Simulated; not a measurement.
# Which axis? Three views of K₂SnO₃

K₂SnO₃ in the orthorhombic space group Pnma, with a = 5.699 Å, b = 10.141 Å and c = 6.811 Å. Cell and atoms were relaxed with LDA.

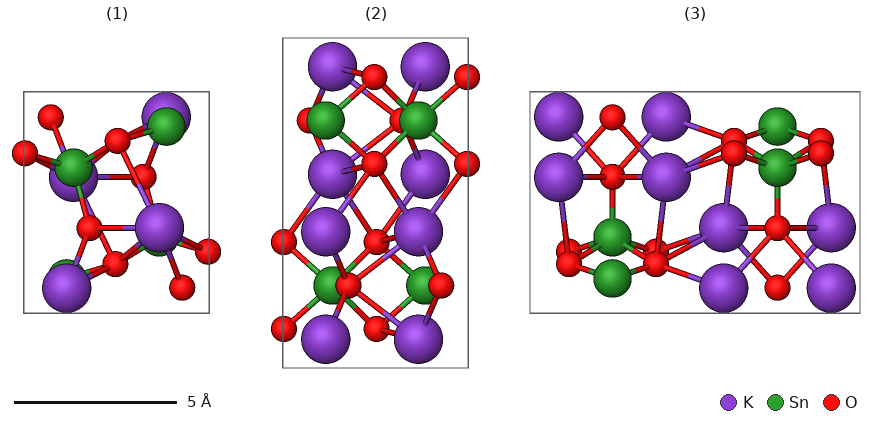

## Questions

1. Panel (1) looks down which axis?
2. Panel (2) looks down which axis?
3. Panel (3) looks down which axis?

## Answers

1. Down b: its outline is spanned by a and c (5.70 by 6.81 Å), which the scale bar confirms.
2. Down c: its outline is spanned by a and b (5.70 by 10.14 Å), which the scale bar confirms.
3. Down a: its outline is spanned by b and c (10.14 by 6.81 Å), which the scale bar confirms.

Atoms that lie behind one another merge in such a view: the 24 balls drawn show at 24 places down a, 16 places down b and 24 places down c.

The run says nothing on whether this crystal structure is the stable one.

Measured cost: 2.3 min on 4 threads of Intel Xeon Platinum 8488C (Sapphire Rapids), shared host (cell relaxation, LDA, K2SnO3, 24 atoms, k-mesh 5×3×4, cutoff 420 eV).
